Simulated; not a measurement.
# Slabs cut along (100) from ZnO: ionisation potential against thickness (PBEsol, PAW set soft_1)

How thick must slabs cut along (100) from ZnO be for steady band edges?

All values are computed: unnamed code, PBEsol, plane waves, PAW set soft_1, scalar-relativistic unless marked; slabs or sheets with vacuum, the vacuum level from the planar mean of the electrostatic potential. 1×1 cells on a fixed bulk lattice, relaxed; L is the slab's thickness including one mean plane spacing.

| L (Å) | atoms | ionisation potential (eV) | affinity (eV) | gap (eV) |
| --- | --- | --- | --- | --- |
| 5.6 | 8 | 5.87 | 4.55 | 1.32 |
| 8.3 | 12 | 5.72 | 4.73 | 0.99 |
| 11.1 | 16 | 5.75 | 4.87 | 0.88 |
| 13.9 | ? | ? | ? | ? |
| 16.7 | 24 | 5.85 | 5.10 | 0.75 |
| 19.5 | 28 | 5.82 | 5.10 | 0.72 |
| 22.3 | 32 | 5.83 | 5.18 | 0.65 |

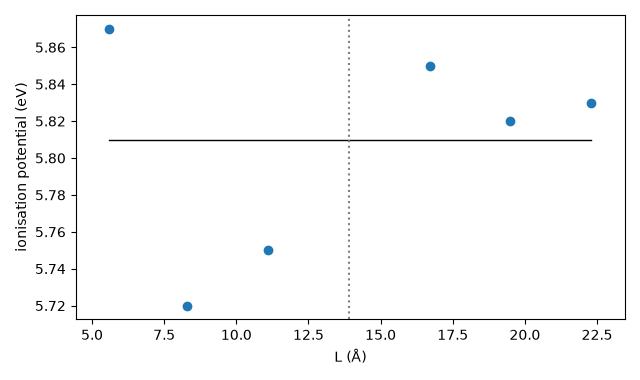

The shown rows (points), the fit (line) and the place of the withheld row (dotted).

**Fit.** The shown values lie within 0.09 eV of their mean, 5.81 eV, with no steady drift. The mean serves as the estimate. The gap goes from 1.32 to 0.65 eV, closing as confinement weakens. In the thickest slab the valence top (43 % in the top region, 0 % in the middle) keeps to the faces, so a surface state forms that edge.

**The withheld row.** The prediction is the mean = 5.81 eV. The run gave atoms 20, ionisation potential 5.81 eV, affinity 5.01 eV, gap 0.80 eV. The miss in ionisation potential is +0.00 eV, within the scatter of the fitted rows.

Kohn–Sham gaps are too small, so the affinities are too large and the ionisation potentials usually too small; differences between like compounds are more trustworthy than the values.

Measured cost of this study's runs, whether or not they are used above (PBEsol, ZnO, cutoff 420 eV), on shared hosts:

| run | atoms | k-mesh | hardware | wall time |
| --- | --- | --- | --- | --- |
| relaxation of atoms | 8 | 6×4×1 | 4 threads of Arm Neoverse N1 | 41 s |
| SCF, states at listed k-points and DOS | 8 | 8×6×1 | 4 threads of Arm Neoverse N1 | 47 s |
| relaxation of atoms | 12 | 6×4×1 | 4 threads of Intel Xeon at 2.50GHz (Skylake/Cascade Lake) | 75 s |
| SCF, states at listed k-points and DOS | 12 | 8×6×1 | 4 threads of Intel Xeon at 2.50GHz (Skylake/Cascade Lake) | 77 s |
| relaxation of atoms | 16 | 6×4×1 | 4 threads of Intel Xeon at 2.50GHz (Skylake/Cascade Lake) | 1.8 min |
| SCF, states at listed k-points and DOS | 16 | 8×6×1 | 4 threads of Intel Xeon at 2.50GHz (Skylake/Cascade Lake) | 1.8 min |
| relaxation of atoms | 20 | 6×4×1 | 4 threads of Intel Xeon 6975P-C (Granite Rapids) | 49 s |
| SCF, states at listed k-points and DOS | 20 | 8×6×1 | 4 threads of Intel Xeon 6975P-C (Granite Rapids) | 57 s |
| relaxation of atoms | 24 | 6×4×1 | 4 threads of Intel Xeon at 2.60GHz (Ice Lake) | 83 s |
| SCF, states at listed k-points and DOS | 24 | 8×6×1 | 4 threads of Intel Xeon at 2.60GHz (Ice Lake) | 1.7 min |
| relaxation of atoms | 28 | 6×4×1 | 4 threads of Arm Neoverse V2 | 3 min |
| SCF, states at listed k-points and DOS | 28 | 8×6×1 | 4 threads of Arm Neoverse V2 | 4.2 min |
| relaxation of atoms | 32 | 6×4×1 | 4 threads of Arm Neoverse V2 | 4.1 min |
| SCF, states at listed k-points and DOS | 32 | 8×6×1 | 4 threads of Arm Neoverse V2 | 5.2 min |
